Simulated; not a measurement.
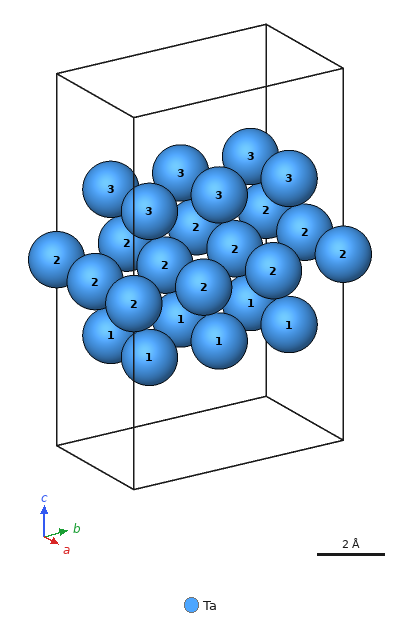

**Figure 1.** The input geometry (spheres-only view of the 2 × 3 repeat of the cell, with the vacuum cut short, seen slightly off an axis; atoms are numbered from 1 in the order of the input). An atom can appear more than once, as a periodic image.

## Ta: single-point calculation

- system: Ta (slab, 3 atoms in the cell)
- method: DFT PBE, scalar-relativistic, plane waves, PAW, PAW set soft_1, no spin polarisation

The structure derives from an entry of the Crystallography Open Database. Figures and captions count atoms from 1; the log counts them from 0 in places.

Input file
```yaml
crystal:
  lattice:
    - [2.8743098524, 0.0, 0.0]
    - [-0.9581032841, 2.7099253172, 0.0]
    - [0.0, 0.0, 20.026689704]
  atoms:
    - { symbol: Ta, position: [0.5, 0.5, 0.1997334587] }
    - { symbol: Ta, position: [0.0, 0.0, 0.3127671377] }
    - { symbol: Ta, position: [0.5, 0.5, 0.4257663064] }
basis:
  ecutwfc: 420
kpoints:
  mp_grid: { grid: [10, 10, 1] }
hamiltonian:
  xc: pbe
  pseudopotentials: { kind: paw, paw: { folder: soft_1 } }
scf:
  occupations: { method: gaussian, width: 0.1 }
output:
  forces: true
  eigenvalues: true
efield:
  axis: 3
  dipole_correction: true
  ramp_width: 0.04
```

Run as:
```bash
dft run input.yaml --threads 1 --pin off --max-ram 3072MiB --backend cpu --events-out ev --progress --plain --runs-dir out
```

The program's output
```
Engine: dft, aarch64-unknown-linux-gnu
Pseudopotentials: kind: paw
Pseudopotential: Ta, paw, valence charge 13, recommended cutoff 420 eV (normal), [file]
Functional definition: PBE
  parameter kappa = 0.804
  parameter beta = 0.06672455060314922
  exchange = pbe_x(kappa = kappa, mu = beta*pi^2/3)
  correlation = pbe_c(beta = beta)
Crystal: 3 atoms, lattice volume = 155.991 Å³
Basis set: ecut = 420 eV, 3057 PW (Γ), exchange–correlation on 40×40×270 points (8 copies of the dense FFT grid, shifted against one another)
Bands: 24, of which v1, the nominal top of the filled ones, is band 20 counted from 1 (19 counted from 0)
Symmetry: 4 space group operations
Space group: Cmm2 (ITA 35), of the structure as read, at distance tolerance 5.4e-5 Å
k-points: 31 of 100
Non-local potential: Ta, projectors of the file, l = 0: 3, l = 1: 2, l = 2: 2, l = 3: 1
PAW form: soft (Blöchl's): semilocal exchange-correlation on the pseudo side does not see the compensation charge
PAW one-centre angular grid: Ta, 590 points (default); XC on 64 Gauss nodes
Initial density: superposition of atomic densities (neutral atoms: chi_scale 0, normalization atom)
Initial wavefunctions: pseudopotential atomic-orbital guess
Functional: x = pbe(κ = 0.804, μ = 0.2195149727645171), c = pbe(β = 0.06672455060314922)
SCF iter   1: F=—  HF=-29799.687021 eV  |F-HF|=—  |Δ(HF+E_count)|=         —  Δρ=3.97e-2  dr2=2.12e1  ethr=3.10e-3  p=-0.000 e·Å  D=-1.46e-6 V/Å  ΔV_dip=0.00 eV  dr2_dipole=2.12e-5  V_vac-E_F(+/−)=7.14/7.14 eV  ⟨swp⟩=7.5  Hψ=3851  notcnv=0
efield: sawtooth ramp at fractional position 0.7927 (placed from the atoms, in the widest stretch of the axis that holds none; the zero of the levels goes with the place), width 0.0400; the density the first Hamiltonian is built on has a dipole p = -0.000 e·Å; the dipole correction subtracts the counter field D = -1.46e-6 V/Å, which shifts the + side's vacuum level by +0.00 eV against the − side's; the planar-averaged density in the ramp window peaks in size at 1.6e-6 e/Å³
preconditioner: auto → LDOS  [metal: Δε(μ)=0.054 eV  Ē_g=4.368 eV  σ=0.100 eV  W_gap=0.30  n_scr=12 (ndim 8)  ℏωp=11.5 eV  f_vac=0.547  D(μ)=4.95/eV (n_scr^D=26)  β→1.0]
SCF iter   2: F=—  HF=-29797.472293 eV  |F-HF|=—  |Δ(HF+E_count)|=    2.21e0  Δρ=2.08e-2  dr2=1.65e0  ethr=3.10e-3  p=-0.000 e·Å  D=-1.23e-4 V/Å  ΔV_dip=0.00 eV  dr2_dipole=1.41e-7  V_vac-E_F(+/−)=4.83/4.83 eV  ⟨swp⟩=3.9  Hψ=1910  notcnv=0  defer=11
SCF iter   3: F=—  HF=-29797.425653 eV  |F-HF|=—  |Δ(HF+E_count)|=   4.66e-2  Δρ=5.56e-3  dr2=2.75e-1  ethr=3.10e-3  p=-0.000 e·Å  D=-3.69e-6 V/Å  ΔV_dip=0.00 eV  dr2_dipole=3.26e-6  V_vac-E_F(+/−)=5.17/5.17 eV  ⟨swp⟩=2.9  Hψ=1576  notcnv=0  defer=8
SCF iter   4: F=—  HF=-29797.400805 eV  |F-HF|=—  |Δ(HF+E_count)|=   2.48e-2  Δρ=1.37e-3  dr2=2.94e-3  ethr=7.05e-4  p=0.000 e·Å  D=9.09e-6 V/Å  ΔV_dip=-0.00 eV  dr2_dipole=4.79e-9  V_vac-E_F(+/−)=4.84/4.84 eV  ⟨swp⟩=2.4  Hψ=1206  notcnv=0  defer=7
SCF iter   5: F=—  HF=-29797.400202 eV  |F-HF|=—  |Δ(HF+E_count)|=   6.04e-4  Δρ=4.28e-4  dr2=2.98e-4  ethr=7.53e-6  p=0.000 e·Å  D=3.62e-5 V/Å  ΔV_dip=-0.00 eV  dr2_dipole=5.35e-10  V_vac-E_F(+/−)=4.79/4.79 eV  ⟨swp⟩=3.0  Hψ=1420  notcnv=0  defer=7
SCF iter   6: F=—  HF=-29797.400290 eV  |F-HF|=—  |Δ(HF+E_count)|=   8.86e-5  Δρ=1.13e-4  dr2=1.74e-5  ethr=7.64e-7  p=0.000 e·Å  D=3.03e-5 V/Å  ΔV_dip=-0.00 eV  dr2_dipole=6.64e-9  V_vac-E_F(+/−)=4.78/4.78 eV  ⟨swp⟩=2.0  Hψ=960  notcnv=0  defer=7
SCF iter   7: F=—  HF=-29797.400304 eV  |F-HF|=—  |Δ(HF+E_count)|=   1.42e-5  Δρ=2.44e-5  dr2=9.61e-7  ethr=4.47e-8  p=0.000 e·Å  D=5.10e-5 V/Å  ΔV_dip=-0.00 eV  dr2_dipole=1.12e-8  V_vac-E_F(+/−)=4.77/4.77 eV  ⟨swp⟩=2.5  Hψ=1325  notcnv=0  defer=7
SCF iter   8: F=—  HF=-29797.400305 eV  |F-HF|=—  |Δ(HF+E_count)|=   8.84e-7  Δρ=6.70e-6  dr2=1.48e-7  ethr=2.56e-10  p=0.000 e·Å  D=3.63e-5 V/Å  ΔV_dip=-0.00 eV  dr2_dipole=1.14e-8  V_vac-E_F(+/−)=4.77/4.77 eV  ⟨swp⟩=11.1  Hψ=4414  notcnv=0
SCF iter   9: F=-29797.400305 eV  HF=-29797.400305 eV  |F-HF|=7.29e-9  |Δ(HF+E_count)|=   5.94e-8  Δρ=2.33e-6  dr2=1.28e-8  ethr=2.56e-10  p=0.000 e·Å  D=4.65e-5 V/Å  ΔV_dip=-0.00 eV  dr2_dipole=1.14e-9  V_vac-E_F(+/−)=4.77/4.77 eV  ⟨swp⟩=5.1  Hψ=2787  notcnv=0
SCF 1 converged in 9 iterations: F = -29797.400305 eV  dr2 = 1.28e-8
  greatest PAW one-centre occupation: 0.999 electrons in one spin orbital (limit 2), on the Ta atom at site 1 (counted from 0), in its partial waves of l = 0
SCF converged after 9 iterations
Free energy (F): -29797.400305 eV
Harris-Foulkes:  -29797.400305 eV  (|F-HF|=7.29e-9)
Internal energy: -29797.382672 eV  (E = F + TS)
E sigma→0 (E₀):  -29797.391489 eV
Entropy (-TS):   -0.017633 eV (-5.878 meV/atom)
Fermi energy:    3.535264 eV
Dipole field:    D = -0.000005 V/Å  (p = -0.000004 e·Å, saw-weighted, corrected)
Work function:   Φ+ = 4.7727 eV   Φ− = 4.7726 eV
Levels:          The Fermi level and band energies are counted from a zero that moves with the ramp; work functions are not
--- Per-component energies (eV) ---
  E_band       = -907.142564
  E_kinetic    = 1175.695514
  E_local      = -28243.881193  (includes V_loc(G=0)·N_el)
  E_nonlocal   = -33.036720
  E_hartree    = 13599.468203
  E_xc         = -960.272152
  E_vxc        = -696.255749  (∫ρ·V_xc dr)
  E_paw        = -24913.474031  (= ΣΔE_a)
  E_vpaw       = -308.601881  (= ΣTr[D̂ρ^β])
  E_aug_tail   = 0.000278  (compensation charges beyond the density's cutoff)
  E_efield     = 0.000000  (sawtooth field / dipole correction)
  E_vefield    = 0.000000  (∫n·V_field dr)
  E_ewald      = 9578.117428
  E_smearing   = -0.017633  (= −TS)
  E_closure    = 0.000000  (closes the sum)
  Σ components = -29797.400305   (vs F -29797.400305, Δ=0.00e0)
--- Forces (eV/Å), atoms counted from 1 ---
  atom   1  Ta     0.00000000     0.00000000    -0.05202267
  atom   2  Ta     0.00000000     0.00000000    -0.00278857
  atom   3  Ta    -0.00000000    -0.00000000     0.05485487
  max |Σ_I F_I| component: 4.36e-5 eV/Å
--- Band table (eV; the first three rows and the last of 31) ---
  k-point 0: bands = ["-63.9953", "-63.9880", "-63.6411", "-30.9214", "-30.6165", "-30.1827", "-30.1099", "-29.9262", "-29.9261", "-29.9153", "-29.7285", "-29.7021", "-3.8254", "-2.1084", "-1.0616", "1.9585", "2.7629", "3.1101", "3.2297", "3.8031", "4.1050", "4.5310", "4.7246", "6.6921"]
  k-point 1: bands = ["-63.9895", "-63.9829", "-63.6366", "-30.8972", "-30.6237", "-30.2167", "-30.1857", "-29.9680", "-29.9639", "-29.8916", "-29.7880", "-29.7197", "-3.5095", "-1.8040", "-0.7364", "2.0045", "2.7789", "3.0099", "3.1375", "3.7404", "4.1454", "4.3298", "4.6864", "6.4689"]
  k-point 2: bands = ["-63.9743", "-63.9694", "-63.6248", "-30.8353", "-30.6550", "-30.3762", "-30.3539", "-30.0408", "-30.0232", "-29.9485", "-29.8714", "-29.7282", "-2.6603", "-1.0659", "0.0602", "2.0042", "2.7332", "2.7969", "2.9046", "3.3086", "3.5725", "4.8067", "5.1285", "6.3966"]
  k-point 30: bands = ["-63.8984", "-63.8942", "-63.5490", "-30.9470", "-30.8714", "-30.6321", "-30.5919", "-30.5810", "-30.4997", "-30.4491", "-30.1045", "-29.8711", "-0.4023", "-0.0758", "0.0901", "0.5627", "1.8440", "2.3708", "4.7084", "4.7400", "5.3341", "6.0443", "6.4473", "7.5597"]
```

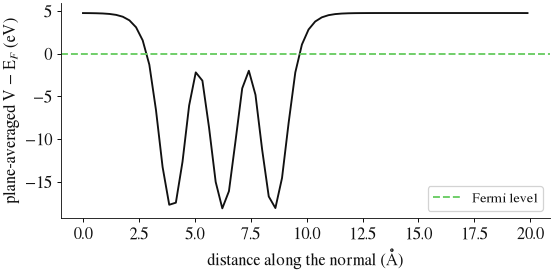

**Figure 2.** Plane average of the electrostatic potential energy of an electron across the cell, from the Fermi level. The vacuum level lies 4.77 eV above the Fermi level.

Summary

```csv
quantity,value
outcome,converged
electrons treated,39
free energy,−29797.4003 eV
"work function, top face",4.77 eV
"work function, bottom face",4.77 eV
Fermi energy,3.535 eV
gap on the k-point mesh,none (metallic)
work function (upper face),4.77 eV
largest force (length of the vector),0.055 eV/Å
hardware,"1 thread of Arm Neoverse V2, 24 GiB of memory available, shared host"
wall time,13 s
peak memory,0.35 GiB
```

Spin–orbit coupling is left out, which matters for Ta.
